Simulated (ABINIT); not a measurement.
Run report: La, optical-spectrum calculation (part 1 of 2)

- system: La (2 atoms in the cell)
- method: Kohn-Sham DFT of a periodic cell, LDA, HGH LDA semicore, no spin polarisation (ABINIT 10.8.3)

The structure derives from an entry of the Crystallography Open Database.

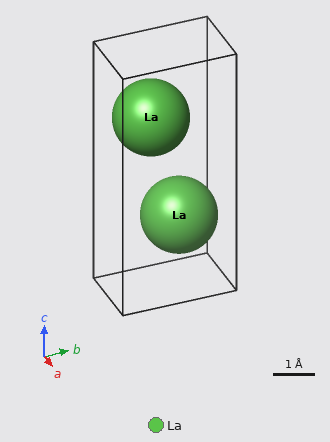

*The structure as given in the input (spheres-only view of the cell of the calculation, seen slightly off an axis). An atom can appear more than once, as a periodic image.*

The input
```
ndtset 3

pp_dirpath "./"
pseudos "La_sc.hgh"

acell 7.0864729673 7.0864729674 11.4706375765
rprim
     1.0000000000     0.0000000000     0.0000000000
    -0.5000000000     0.8660254038     0.0000000000
     0.0000000000     0.0000000000     1.0000000000
ntypat 1
znucl 57
natom 2
typat 1 1
xred
            2/3            1/3            3/4
            1/3            2/3            1/4

ecut 31.0

ngkpt 12 12 8
nshiftk 1
shiftk 0.0 0.0 0.5
istwfk *1

ixc 7

occopt 6
tsmear 0.2 eV

nstep 80

iomode 3
prteig 0
prtebands 0

nband1 18
tolvrs1 1.0e-12
prtden1 1
prtwf1 0
kptopt1 1

iscf2 -3
getden2 1
nband2 27
nbdbuf2 4
tolwfr2 1.0e-12
nstep2 120
prtden2 0
kptopt2 1

optdriver3 8
wfk_task3 "wfk_optics_fullbz"
getwfk3 2
nband3 23
kptopt3 1
prtevk3 1
inclvkb3 2
```

File optic.abi
```
&FILES
 ddkfile_1 = 'runo_DS3_1_EVK.nc',
 ddkfile_2 = 'runo_DS3_2_EVK.nc',
 ddkfile_3 = 'runo_DS3_3_EVK.nc',
 wfkfile = 'runo_DS3_WFK.nc'
/
&PARAMETERS
 broadening = 0.003675,
 domega = 0.002,
 maxomega = 0.8,
 scissor = 0.000000,
 tolerance = 0.002
/
&COMPUTATIONS
 num_lin_comp = 2,
 lin_comp = 11,33,
 num_nonlin_comp = 0
/
```

Hardware: 4 threads of Intel Xeon @ 2.50GHz (Skylake/Cascade Lake), 32 GiB of memory available, shared host.

Run as:
```bash
mpirun --bind-to none -np 4 abinit run.abi > log 2>&1
optic optic.abi > optic.log 2>&1
```

Output
```
.Version 10.8.3 of ABINIT
 DATASET    1 : space group P6_3/m m c (#194); Bravais hP (primitive hexag.)
================================================================================
 Values of the parameters that define the memory need for DATASET  1.
     intxc =       0    ionmov =       0      iscf =       7    lmnmax =       7
     lnmax =       7     mgfft =      60  mpssoang =       4    mqgrid =    3001
     natom =       2  nloc_mem =       1    nspden =       1   nspinor =       1
    nsppol =       1      nsym =      24    n1xccc =       0    ntypat =       1
    occopt =       6   xclevel =       1
       mpw =        4140          nfft =       77760          nkpt =          76
================================================================================
================================================================================

 DATASET    2 : space group P6_3/m m c (#194); Bravais hP (primitive hexag.)
================================================================================
 Values of the parameters that define the memory need for DATASET  2.
     intxc =       0    ionmov =       0      iscf =      -3    lmnmax =       7
     lnmax =       7     mgfft =      60  mpssoang =       4    mqgrid =    3001
     natom =       2  nloc_mem =       1    nspden =       1   nspinor =       1
    nsppol =       1      nsym =      24    n1xccc =       0    ntypat =       1
    occopt =       6   xclevel =       1
       mpw =        4140          nfft =       77760          nkpt =          76
================================================================================
================================================================================

 DATASET    3 : space group P6_3/m m c (#194); Bravais hP (primitive hexag.)
================================================================================
 Values of the parameters that define the memory need for DATASET  3.
     intxc =       0    ionmov =       0      iscf =       7    lmnmax =       7
     lnmax =       7     mgfft =      60  mpssoang =       4    mqgrid =    3001
     natom =       2  nloc_mem =       1    nspden =       1   nspinor =       1
    nsppol =       1      nsym =      24    n1xccc =       0    ntypat =       1
    occopt =       6   xclevel =       1
       mpw =        4140          nfft =       77760          nkpt =          76
================================================================================
================================================================================

--------------------------------------------------------------------------------
------------- Echo of variables that govern the present computation ------------
--------------------------------------------------------------------------------
 -outvars: echo values of preprocessed input variables --------
            acell      7.0864729673E+00  7.0864729674E+00  1.1470637576E+01 Bohr
              amu      1.38905500E+02
             ecut      3.10000000E+01 Hartree
           getden1          0
           getden2          1
           getden3          0
           getwfk1          0
           getwfk2          0
           getwfk3          2
             iscf1          7
             iscf2         -3
             iscf3          7
              ixc           7
           jdtset        1    2    3
                       outvar_i_n : Printing only first  50 k-points.
         kptrlatt       12    0    0      0   12    0      0    0    8
          kptrlen      8.50376756E+01
            natom           2
            nband1         18
            nband2         27
            nband3         23
           nbdbuf1          0
           nbdbuf2          4
           nbdbuf3          0
           ndtset           3
            ngfft          36      36      60
             nkpt          76
            nstep1         80
            nstep2        120
            nstep3         80
             nsym          24
           ntypat           1
                       prtocc : prtvol=0, do not print more k-points.
                       prtocc : prtvol=0, do not print more k-points.
                       prtocc : prtvol=0, do not print more k-points.
           occopt           6
        optdriver1          0
        optdriver2          0
        optdriver3          8
           prtden1          1
           prtden2          0
           prtden3          1
        prtebands           0
           prteig           0
           prtevk1          0
           prtevk2          0
           prtevk3          1
            prtwf1          0
            prtwf2          1
            prtwf3          1
            rprim      1.0000000000E+00  0.0000000000E+00  0.0000000000E+00
                      -5.0000000000E-01  8.6602540380E-01  0.0000000000E+00
                       0.0000000000E+00  0.0000000000E+00  1.0000000000E+00
           shiftk      0.00000000E+00  0.00000000E+00  5.00000000E-01
          spgroup         194
           tolvrs1     1.00000000E-12
           tolvrs2     0.00000000E+00
           tolvrs3     0.00000000E+00
           tolwfr1     0.00000000E+00
           tolwfr2     1.00000000E-12
           tolwfr3     0.00000000E+00
           tsmear      7.34986444E-03 Hartree
            typat      1  1
         wfk_task1          0
         wfk_task2          0
         wfk_task3          7
                       outvars : Printing only first  50 k-points.
           xangst      1.8749999987E+00  1.0825317540E+00  4.5524999969E+00
                      -1.7639519367E-11  2.1650635080E+00  1.5174999990E+00
            xcart      3.5432364836E+00  2.0456885377E+00  8.6029781824E+00
                      -3.3333860596E-11  4.0913770754E+00  2.8676593941E+00
             xred      6.6666666667E-01  3.3333333333E-01  7.5000000000E-01
                       3.3333333333E-01  6.6666666667E-01  2.5000000000E-01
            znucl       57.00000

================================================================================

 chkinp: Checking input parameters for consistency, jdtset=   1.

 chkinp: Checking input parameters for consistency, jdtset=   2.

 chkinp: Checking input parameters for consistency, jdtset=   3.

================================================================================
== DATASET  1 ==================================================================

--- !DatasetInfo
iteration_state: {dtset: 1, }
dimensions: {natom: 2, nkpt: 76, mband: 18, nsppol: 1, nspinor: 1, nspden: 1, mpw: 4140, }
cutoff_energies: {ecut:  31.0, pawecutdg:  -1.0, }
electrons: {nelect:   2.20000000E+01, charge:   0.00000000E+00, occopt:   6.00000000E+00, tsmear:   7.34986444E-03, }
meta: {optdriver: 0, ionmov: 0, optcell: 0, iscf: 7, paral_kgb: 0, }
...

 Exchange-correlation functional for the present dataset will be:
  LDA: Perdew-Wang 92 LSD fit to Ceperley-Alder data - ixc=7
  J.P.Perdew and Y.Wang, PRB 45, 13244 (1992)

 Real(R)+Recip(G) space primitive vectors, cartesian coordinates (Bohr,Bohr^-1):
 R(1)=  7.0864730  0.0000000  0.0000000  G(1)=  0.1411139  0.0814722  0.0000000
 R(2)= -3.5432365  6.1370656  0.0000000  G(2)=  0.0000000  0.1629443  0.0000000
 R(3)=  0.0000000  0.0000000 11.4706376  G(3)=  0.0000000  0.0000000  0.0871791
 Unit cell volume ucvol=  4.9885974E+02 bohr^3
 Angles (23,13,12)=  9.00000000E+01  9.00000000E+01  1.20000000E+02 degrees

 getcut: wavevector=  0.0000  0.0000  0.0000  ngfft=  36  36  60
         ecut(hartree)=     31.000   => boxcut(ratio)=   2.02687

--- Pseudopotential description ------------------------------------------------
- pspini: atom type   1  psp file is ./La_sc.hgh
  57.00000  11.00000     10605                znucl, zion, pspdat
    3    1    3    0      2001   0.00000      pspcod,pspxc,lmax,lloc,mmax,r2well

 pspatm : COMMENT -
  the projectors are not normalized,
  so that the KB energies are not consistent with
  definition in PRB44, 8503 (1991).
  However, this does not influence the results obtained hereafter.

   2.51362601E+03                                ecore*ucvol(ha*bohr**3)
--------------------------------------------------------------------------------

================================================================================

--- !BeginCycle
iteration_state: {dtset: 1, }
solver: {iscf: 7, nstep: 80, nline: 4, wfoptalg: 0, }
tolerances: {tolvrs: 1.00E-12, }
...

     iter   Etot(hartree)      deltaE(h)  residm     vres2
 ETOT  1  -63.239926550574    -6.324E+01 7.015E-02 1.289E+03
 ETOT  2  -63.494124906409    -2.542E-01 1.997E-02 3.784E-01
 ETOT  3  -63.494235169975    -1.103E-04 7.291E-03 9.532E-03
 ETOT  4  -63.494241247511    -6.078E-06 5.231E-03 1.264E-04
 ETOT  5  -63.494241718753    -4.712E-07 3.660E-03 2.358E-06
 ETOT  6  -63.494241764857    -4.610E-08 2.493E-03 5.351E-07
 ETOT  7  -63.494241770069    -5.212E-09 9.238E-04 1.493E-08
 ETOT  8  -63.494241770674    -6.046E-10 1.895E-03 6.497E-09
 ETOT  9  -63.494241770752    -7.798E-11 3.425E-04 3.200E-11
 ETOT 10  -63.494241770761    -9.663E-12 6.216E-04 2.257E-11
 ETOT 11  -63.494241770764    -2.267E-12 3.568E-04 9.618E-12
 ETOT 12  -63.494241770763     5.898E-13 2.066E-04 6.769E-13

 At SCF step   12       vres2   =  6.77E-13 < tolvrs=  1.00E-12 =>converged.

 Cartesian components of stress tensor (hartree/bohr^3)
  sigma(1 1)=  7.13563191E-05  sigma(3 2)=  0.00000000E+00
  sigma(2 2)=  7.13563185E-05  sigma(3 1)=  0.00000000E+00
  sigma(3 3)=  5.30394786E-05  sigma(2 1)=  8.28692027E-14
```
